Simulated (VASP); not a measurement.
# Band structure of TiO₂, by element

Anatase (TiO₂) (space group I4₁/amd, No. 141); a = 3.784 Å and c = 9.515 Å. An r²SCAN calculation by VASP (5 × 5 × 5 k-points). The size of the dots shows how much of each state lies on each element, as shares of the weight projected on atoms.

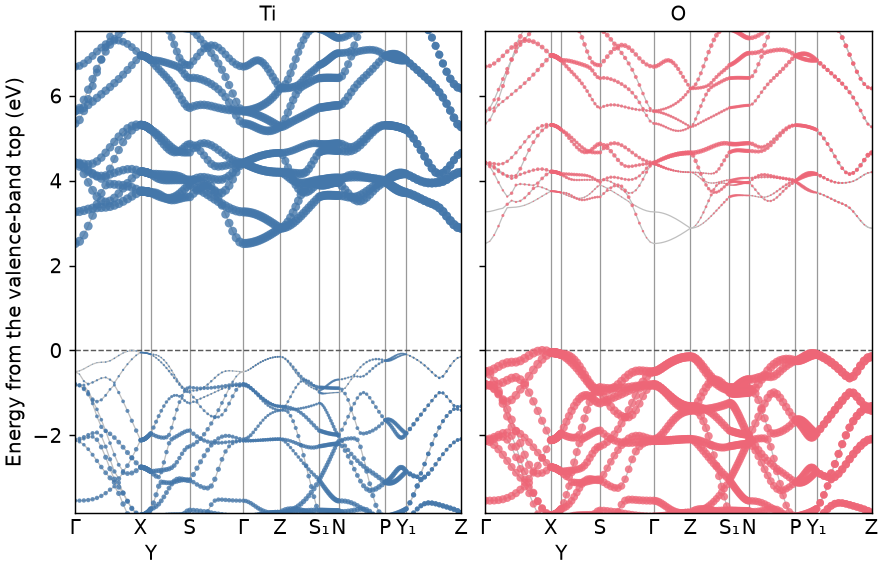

At the valence-band top, between X and Γ (about 13 % of the way from X), 97 % of the weight lies on O and 3 % on Ti. At the conduction-band bottom, at Γ, nearly all of the weight lies on Ti. On the lines shown, the highest filled state is between X and Γ (about 13 % of the way from X), the lowest empty one at Γ. The gap between them is 2.52 eV and indirect; the smallest vertical gap is 2.88 eV, between Z and Γ (about 47 % of the way from Z).

Measured cost: 3.9 min on 8 MPI ranks of Intel Xeon Platinum 8559C (Emerald Rapids), shared host (VASP, SCF and bands, r2SCAN, TiO2, 6 atoms, k-mesh 5×5×5, cutoff 520 eV).
